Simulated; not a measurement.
**CaCo2As2: the spin model worked by hand**

The couplings of CaCo2As2 come from one DFT run. What ordering temperature do they give in mean field, and can the program's values be reproduced by hand?

Calculated with an electronic-structure code; PBEsol; plane-wave spin-polarised DFT, collinear, PAW, exchange couplings from one run's states; PAW set soft_1.

In doubt: couplings from runs with rigid moments are approximate, which bears on exchange couplings and what follows from them.

**1. The structure**

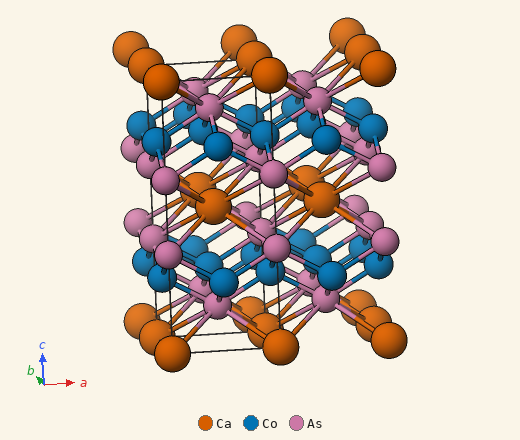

The starting structure, seen slightly off an axis (calcium orange, cobalt blue, arsenic pink). 2×2×1 cells are drawn. This picture shows the conventional cell, with its axes. Some periodic images of atoms are drawn too.

**2. What the run gave**

Input file input.yaml:

```yaml
crystal:
  lattice:
    - [-2.0043614094, 2.0043614094, 5.0470084001]
    - [2.0043614094, -2.0043614094, 5.0470084001]
    - [2.0043614094, 2.0043614094, -5.0470084001]
  atoms:
    - { symbol: Ca, position: [0.0, 0.0, 0.0] }
    - { symbol: Co, position: [0.75, 0.25, 0.5], spin: 0.6 }
    - { symbol: Co, position: [0.25, 0.75, 0.5], spin: 0.6 }
    - { symbol: As, position: [0.36348384, 0.36348384, 0.0] }
    - { symbol: As, position: [0.63651616, 0.63651616, 0.0] }
magnetization:
  spin_polarized: true
kpoints:
  mp_grid: { grid: [14, 14, 14] }
  band_path:
    path:
      - [0.0, 0.0, 0.0]
      - [0.0, 0.0, 0.5]
      - [0.25, 0.25, 0.25]
      - [0.0, 0.5, 0.0]
      - [0.0, 0.0, 0.0]
      - [0.5, 0.5, -0.5]
      - [0.2894297496, 0.7105702504, -0.2894297496]
    npoints: 11
hamiltonian:
  xc: pbesol
  pseudopotentials: { kind: paw, paw: { folder: soft_1 }, xc_functional: pbe }
scf:
  occupations: { method: fermi_dirac, width: 0.1 }
  lower_state_search: "off"
output:
  write_bands: true
  eigenstates:
    nscf_kmesh: { grid: [14, 14, 14] }
    top_band: c74
    exchange_couplings: { magnetic: [{ species: Co }] }
checkpoint:
  read: ground.run
```

On the command line:

```bash
dft run input.yaml --threads 4 --pin off --max-ram 8192MiB --backend cpu --events-out ev --progress --plain --runs-dir out
```

Numbers of over 12 decimals in the logs are rounded to 6 here.

What it wrote:

```text
[...]
k-point 0 ↑: bands = [... 33 lower, 12.2389, 12.3993, 12.3993, 12.5383, 14.0857, 14.8065, 14.8065, 16.0804, ... 5 higher]
  k-point 1 ↑: bands = [... 33 lower, 12.1876, 12.2175, 12.3495, 12.7125, 13.7586, 14.4421, 15.2777, 16.4369, ... 5 higher]
  k-point 2 ↑: bands = [... 33 lower, 12.0473, 12.0595, 12.2202, 12.8556, 13.3461, 13.9525, 16.0780, 16.7512, ... 5 higher]
  k-point 243 ↓: bands = [... 33 lower, 12.9226, 12.9226, 13.6450, 13.6999, 14.4455, 14.9590, 16.0041, 16.2083, ... 5 higher]
[key lines of the parts left out:]
SCF converged after 3 iterations
Magnetization: 1.2694 μB (37.6347 up, 36.3653 down)
Free energy (F): -21609.060859 eV
Fermi energy:    13.452915 eV
```

Wall time 3.8 min (4 threads of Arm Neoverse V2, shared host); peak memory 2.5 GiB.

No rotation is typed; constrained moments failed or did not fit here, and the run fell back to rigid ones.

This run about the ferromagnetic state, at rigid moments, gave the couplings below. The convention is E = −Σ J_ij e_i·e_j over ordered pairs of unit vectors, so every pair counts twice and J > 0 favours parallel moments. The Co atoms that carry the moments see the same couplings, so one of them stands for all; s is +1 for neighbours whose moment is parallel in this state and −1 for opposed ones.

```
distance (Å)  neighbours z   s  J (meV)
        2.83             4  +1      6.3
        4.01             4  +1   -0.125
        5.05             2  +1   0.0732
        5.67             4  +1     1.44
        5.79             8  +1   0.0172
        6.34             8  +1   -0.107
        6.45             4  +1   -0.032
        6.45             4  +1    0.116
```

Shells beyond 6.45 Å are left out: from this cut on the running sum stays, over the next shells, within 2.5 % of the sum out to 11.7 Å, so closeness to the program's value is partly built in; the exercise shows the formula.

**3. The molecular field**

Replace the neighbours of one spin by their thermal mean, ⟨e_j⟩ = s_j m ẑ. Since each pair enters the energy twice, the spin feels E = −h e_z with h = 2 J₀ m and J₀ = Σ z s J. A classical unit vector in this field has m = L(h/k_BT), and the Langevin function starts as L(x) ≈ x/3. A solution with m ≠ 0 first appears where 2 J₀/(3 k_BT) = 1.

| distance (Å) | z × s × J | term (meV) | running J₀ (meV) | 2 J₀/3k_B (K) |
| --- | --- | --- | --- | --- |
| 2.83 | 4 × (+1) × (6.3) | 25.2 | 25.2 | 195 |
| 4.01 | 4 × (+1) × (-0.125) | -0.5 | 24.7 | 191 |
| 5.05 | 2 × (+1) × (0.0732) | 0.146 | 24.8 | 192 |
| 5.67 | 4 × (+1) × (1.44) | 5.76 | 30.6 | 237 |
| 5.79 | 8 × (+1) × (0.0172) | 0.138 | 30.7 | 238 |
| 6.34 | 8 × (+1) × (-0.107) | -0.856 | 29.9 | 231 |
| 6.45 | 4 × (+1) × (-0.032) | -0.128 | 29.8 | 230 |
| 6.45 | 4 × (+1) × (0.116) | 0.464 | 30.2 | 234 |

With k_B = 0.08617 meV/K: T = 2 × 30.22 / (3 × 0.08617) = 234 K. The program, summing all shells, gives 237 K.

**4. A check against total energies**

The energy of a collinear order is −Σ z s J a spin, with the signs s of that order. Summed by program over every pair out to 11.7 Å, against the free energies of self-consistent runs at a smearing of 0.1 eV (meV a magnetic atom, above «ferro ++»; q in fractions of the reciprocal vectors of the smallest cell):

| typed order | from the couplings | self-consistent | largest moment (μB) |
| --- | --- | --- | --- |
| antiferro q=(1/2,1/2,1/2) +−+− | 2.48 | 2.37 | 0.59 |
| antiferro q=(0,0,1/2) +−−+ | 24.7 | 20.5 | 0.39 |
| antiferro q=(0,0,1/2) +−+− | 24.6 | 20.6 | 0.39 |

**5. Outcome**

```json
{
  "J₀ from the table": "30.2 meV",
  "mean-field temperature by hand": "234 K",
  "mean-field temperature of the program": "237 K"
}
```

What this shows: The table gives J₀ = 30.2 meV and a mean-field temperature of 234 K, 1.5 % from the program's value. Summed by distance, the neighbours at 2.83 Å support the order most, with 25.2 meV. The couplings miss the energies of the other orders by up to 20 %; leaving out the last 1 Å of pairs moves the sums by up to 0.0635 meV. Fluctuations lower the estimate: 138 K by Tyablikov, against 237 K in mean field.

**Limits.** In sibling runs with other settings (strain; 6 of 6 at rigid moments) the mean-field temperature, where this order stays the lowest by its couplings, runs from 204 to 239 K. This exercise is set only for crystals whose listed pairs give the program's mean-field value within 4 %, so that agreement is no test of the method. Temperatures are for classical spins of fixed length. Couplings at rigid moments can miss size and sign. Moments collapsed or turned in other starts, so a Heisenberg model is a rough guide here. The cell is a computed entry of a database, at its computed volume; whether it is the phase that this substance takes at low temperature was not checked, so the results belong to this structure alone. Left out of this account: 1 Monte Carlo run that failed a check (kept pairs that miss the full mean field or do not join the spins in all directions, a cold end out of equilibrium, or a doubtful anisotropy). The program's own search for lower states was off in the run that this rests on.

[Logs and program files are shortened in this print: banners, set-up blocks, solver, clock and traceback lines can be left out without a mark of their own.]

[Logs are printed without paths, hosts, clocks, repeated set-up lines and the standing remarks that a program may print on its own settings, such as how far it seeks lower states.]

[Hosts, paths, dates, database ids (printed as entryN), source tags and the programs' standing remarks are cut or masked in the printed files.]

[Where a cell is said to come from a database of computed structures, the database is the Materials Project.]
